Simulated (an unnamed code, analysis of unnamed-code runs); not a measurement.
# Charge state +1 of V_F in NaF (Fm-3m), part 2 of 2

Wanted: the geometry of V_F at charge +1 in NaF (Fm-3m), and the states that it brings. We take a cell of 54 host atoms with 1 F taken out.

unnamed code; plane-wave PAW DFT, PBEsol; relaxation and single points of a defect supercell at fixed charge in a uniform background.

So far: The starting structure; Relaxation, PBEsol.

## Step 3: Single point

Level of this step: plane-wave PAW DFT, PBEsol; single point of a charged defect supercell on the structure relaxed with PBEsol; PAW set soft_1 (unnamed code).

This run also reports how far each state near the gap is spread.

Input file qp1.point/input.yaml:

```yaml
crystal:
  checkpoint: "../qp1.relax_smeared.run"
  host: checkpoint
total_charge: 1
basis:
  ecutwfc: 420
  xc_grid: 2
hamiltonian:
  xc: pbesol
  pseudopotentials: { kind: paw, paw: { folder: soft_1 }, xc_functional: pbe }
kpoints:
  mp_grid: { grid: [1, 1, 1] }
scf:
  occupations: { method: fermi_dirac, width: 0.01 }
  max_iter: 80
output:
  forces: true
  eigenvalues: true
  charged_corrections:
    epsilon: 1.89
    static_epsilon: 5.29
    defect_position: [0.5, 0.5, 0.5]
  eigenstates: { localisation: true }
  populations: true
  band_densities: [{ bands: [v1, v1] }, { bands: [c1, c1] }]
  write_density: true
  write_potential: true
  volumetric_format: npy
checkpoint:
  read: "../qp1.relax_smeared.run"
  write: "../qp1.point.run"
  compress: false
  write_wavefunctions: false
  write_every: 100000
```

Run with:

```console
dft run input.yaml --threads 4 --pin off --max-ram 7536MiB --backend cpu --events-out ev --progress --plain --runs-dir out
```

Numbers of over 12 decimals in the logs are rounded to 6 here.

What it wrote:

```text
[...]
crystal.checkpoint: the structure is that of <dir>, a `relax` run, at its step 4: its result, under pbesol at a charge of 1 e; 53 atoms read, 0 with a starting moment; crystal.structure_sha256 for this input is
[...]
Crystal: 53 atoms, lattice volume = 669.009 Å³
Basis set: ecut = 420 eV, 13107 PW (Γ), exchange–correlation on 144×144×144 points (8 copies of the dense FFT grid, shifted against one another)
Bands: 265, of which v1, the nominal top of the filled ones, is band 212 counted from 1 (211 counted from 0)
Symmetry: 1 space group operations
[...]
k-points: 1
[...]
Stability of the state it starts from, as read at its close in the unpolarized treatment: not read negative (Ritz values of 1 − χ₀K, real part plus size of imaginary part, from 1.1 to 1.3, by its mixing steps under no symmetry)
[...]
SCF iter   1: F=—  HF=-60732.923145 eV  |F-HF|=—  |Δ(HF+E_count)|=         —  Δρ=7.49e-7  dr2=3.32e-9  ethr=2.48e-12  ⟨swp⟩=4.0  Hψ=635  notcnv=0
[...]
SCF iter   2: F=-60732.923145 eV  HF=-60732.923145 eV  |F-HF|=2.07e-9  |Δ(HF+E_count)|=   2.79e-9  Δρ=4.23e-7  dr2=1.30e-9  ethr=1.00e-12  ⟨swp⟩=6.0  Hψ=1155  notcnv=0
SCF 1 converged in 2 iterations: F = -60732.923145 eV  dr2 = 1.30e-9
[...]
SCF converged after 2 iterations
Free energy (F): -60732.923145 eV
[...]
Internal energy: -60732.923145 eV  (E = F + TS)
E sigma→0 (E₀):  -60732.923145 eV
Fermi energy:    3.649436 eV
[...]
--- Forces (eV/Å), atoms counted from 1 ---
  atom   1  Na    -0.00019078    -0.00010258     0.00007762
  atom   2  F      0.00012593    -0.00019855     0.00005590
  [... 19 atoms left out ...]
  atom  22  F     -0.00017946     0.00006782    -0.00011161
  [... 3 atoms left out ...]
  atom  26  F      0.00063526     0.00041766    -0.00023193
  [... 1 atom left out ...]
  atom  28  Na     0.00010582    -0.00011193     0.00035725
  [... 3 atoms left out ...]
  atom  32  Na    -0.00004516     0.00008417    -0.00010112
  [... 1 atom left out ...]
  atom  34  Na     0.00024112    -0.00029542    -0.00092414
  [... 4 atoms left out ...]
  atom  39  F     -0.00006474     0.00009638    -0.00008131
  [... 3 atoms left out ...]
  atom  43  F      0.00037911     0.00016776     0.00000462
  atom  44  Na    -0.00007350     0.00024283     0.00010855
  [... 1 atom left out ...]
  atom  46  Na    -0.00034458    -0.00015295     0.00044450
  [... 3 atoms left out ...]
  atom  50  Na     0.00012481    -0.00000341     0.00017994
  [... 3 atoms left out ...]
  max |Σ_I F_I| component: 6.18e-6 eV/Å
--- Charged-cell corrections in eV (Makov–Payne, q = +1.000 e, ε = 1.890 of the electrons, 5.290 with the ions) ---
[...]
E_corr1          = +1.258024  (monopole, q²α_M/2εL)
  F Makov-Payne    = n/a  (the rows are of the electrons' constant alone; dft place-levels tells what screens the charge)
[...]
--- Band table (eV) ---
[...]
--- Löwdin populations: 53 sites ---
  site symbol       q [e]
     0     Na      8.2097
     1      F      7.7385
  [... 19 atoms left out ...]
    21      F      7.7374
  [... 3 atoms left out ...]
    25      F      7.7374
  [... 1 atom left out ...]
    27     Na      8.2002
  [... 3 atoms left out ...]
    31     Na      8.2002
  [... 1 atom left out ...]
    33     Na      8.2002
  [... 4 atoms left out ...]
    38      F      7.7374
  [... 3 atoms left out ...]
    42      F      7.7374
    43     Na      8.2002
  [... 1 atom left out ...]
    45     Na      8.2002
  [... 3 atoms left out ...]
    49     Na      8.2002
  [... 3 atoms left out ...]
  spilling = 0.002830 (of n_electrons = 424.000000)
--- Band densities, each state counted as filled ---
  window                                       electrons  max residual (eV)  cut levels
  bands: [v1, v1]                               2.000000             2.8e-9           1
  bands: [c1, c1]                               2.000000             9.9e-5           0
```

It took 3.9 s on 4 threads of Arm Neoverse V2, shared host; peak memory 0.83 GiB.

From eigenstates.tsv, first k-point; energies on the run's zero. The participation number counts the atoms that a state is spread over, of 53; bands count from 0.

| spin | band | energy (eV) | occupation | participation | largest share on | share |
| --- | --- | --- | --- | --- | --- | --- |
| both | 206 | 0.691 | 2.00 | 9.8 | F20 | 0.19 |
| both | 207 | 0.691 | 2.00 | 10.5 | F8 | 0.15 |
| both | 208 | 0.691 | 2.00 | 10.6 | F51 | 0.17 |
| both | 209 | 0.825 | 2.00 | 22.2 | F20 | 0.08 |
| both | 210 | 0.825 | 2.00 | 22.4 | F47 | 0.07 |
| both | 211 | 0.826 | 2.00 | 22.5 | F51 | 0.08 |
| both | 212 | 6.463 | 0.00 | 26.8 | Na28 | 0.07 |
| both | 213 | 8.171 | 0.00 | 31.2 | Na28 | 0.06 |
| both | 214 | 9.703 | 0.00 | 27.3 | Na32 | 0.09 |
| both | 215 | 9.703 | 0.00 | 28.1 | Na28 | 0.08 |
| both | 216 | 9.703 | 0.00 | 29.4 | Na34 | 0.08 |

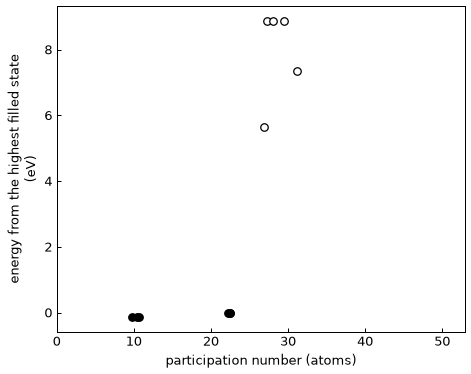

States next to the filling edge at the first k-point: energy against spread. Filled marks are occupied, open marks empty.

Under PBEsol at the zone centre alone, the highest filled state is spread over 23 of 53 atoms, and the lowest empty one, 5.64 eV above it, is spread over 27 of 53 atoms.

Valence electrons by atom (Löwdin), nearest atoms first, with the excess over far atoms of the same element, which can also hold differences between inequivalent host sites (the log counts sites from 0):

```
atom  distance from the centre (Å)  electrons  excess
Na44                          2.50      8.200  -0.009
Na28                          2.50      8.200  -0.009
Na32                          2.50      8.200  -0.009
Na46                          2.50      8.200  -0.009
Na50                          2.50      8.200  -0.009
Na34                          2.51      8.200  -0.009
 F22                          3.20      7.737  -0.002
 F26                          3.20      7.737  -0.002
```

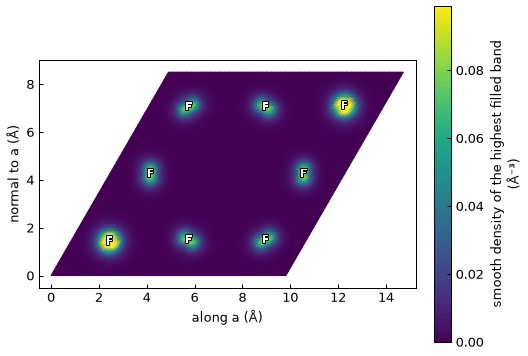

Smooth density of the highest filled band in the ac plane at fractional y = 0.500, through the centre, with atoms of F within 0.45 Å of it.

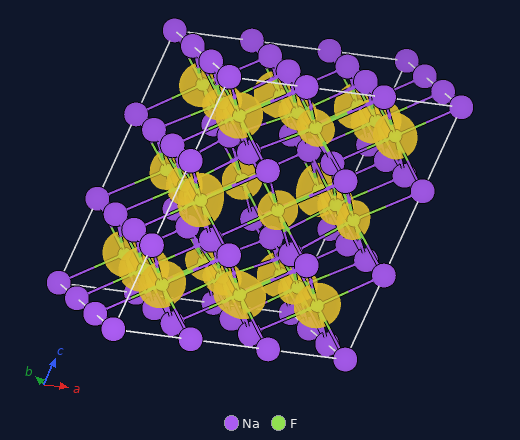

Surface of smooth density of the highest filled band = 0.012 Å⁻³, which holds about 70 % of the integral of its size. Bonds to atoms that aren't drawn are left out.

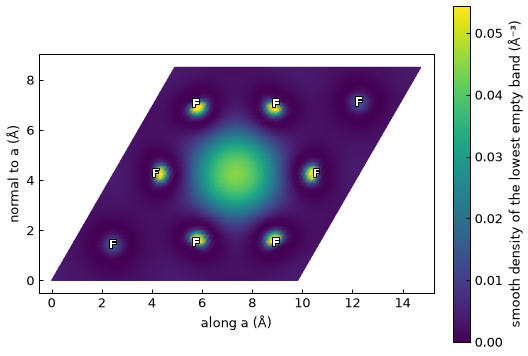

Smooth density of the lowest empty band in the ac plane at fractional y = 0.500, through the centre, with atoms of F within 0.45 Å of it.

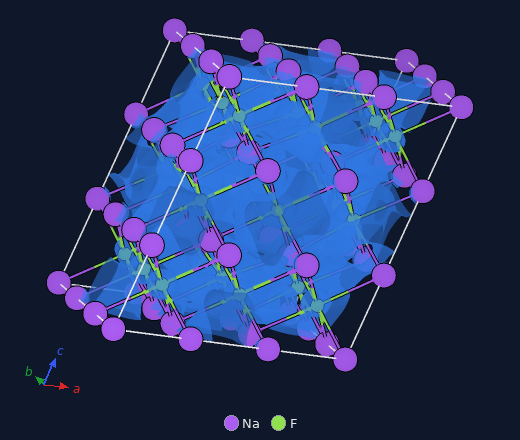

Surface of smooth density of the lowest empty band = 0.0023 Å⁻³, which holds about 70 % of the integral of its size. Bonds to atoms that aren't drawn are left out.

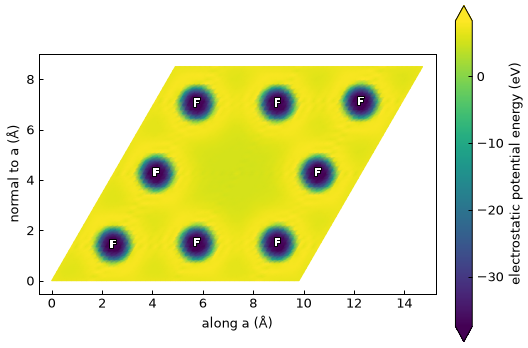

Electrostatic potential energy in the ac plane at fractional y = 0.500, through the centre, with atoms of F within 0.45 Å of it. With pseudopotentials it is smooth inside the atoms' cores, unlike the true potential.

From the caveats of place-levels on the PBEsol run of this state at the zone centre alone, each cut to its opening words:

- charge +1: it parts from the run at its places by a charge that spreads by about 1.5 Å along one vector (1.4 Å or more is wide), by its potential at epsilon 1.89, taken [...]
- charge +1: its only k-point is the zone centre, where a defect's energies can be off by tenths of an eV or more
- charge +1: its alignment with the host at atomic sites is doubtful: the cell is too small to show whether the defect's potential has decayed: take a larger one

## Step 4: Results

| Quantity | Value |
| --- | --- |
| charge | +1 |
| total moment | none, the run has no spin polarisation |
| energy gained in the first finished relaxation of this state as set up | 1.02 eV, from the randomly displaced start |
| largest displacement from the ideal sites | 0.19 Å |
| atoms nearest to the centre | Na 2.50, Na 2.50, Na 2.50, Na 2.50, Na 2.50, Na 2.51 Å |
| highest filled state at the first k-point | spread over 23 of 53 atoms |
| lowest empty state at the first k-point | 5.64 eV above it, spread over 27 of 53 atoms |

At charge +1 the cell relaxes by 1.02 eV from its start (a figure that depends in part on that start) in its first finished relaxation; after the last one (PBEsol) atoms stand up to 0.19 Å from the ideal sites; at the first k-point the highest filled state is spread over 23 of 53 atoms and the lowest empty one lies 5.64 eV above it. place-levels (PBEsol) holds charge +1 at 0 μB, and puts (+1/0) at 4.69 eV above the valence top, with a gap of 6.20 eV. The energy fell by 1.018 eV from the randomly displaced start; against the sites as typed, Na28 ends farthest off, by 0.19 Å, once the mean shift is taken out. Against a neutral run at the same places, place-levels reads the difference in charge as wide (1.52 Å where it is widest against the cell, wide from 1.39 Å); the carrier so read can be that of either run. Keep in mind: sampling at the zone centre alone can move energies of charged and open-shell states by tenths of an eV or more in cells of this size; PBEsol makes the gap too small and tends to spread out bound carriers.

[Logs are printed without paths, hosts, clocks, repeated set-up lines and the standing remarks that a program may print on its own settings, such as how far it seeks lower states.]

[Hosts, paths, dates, database ids (printed as entryN), source tags and the programs' standing remarks are cut or masked in the printed files.]

[A defect's name tells the site on which it was built; relaxed atoms can leave that site.]

[For some hosts the program warned that the k-mesh of the response run may be too coarse for force constants and the static dielectric constant; such warnings are not shown here.]
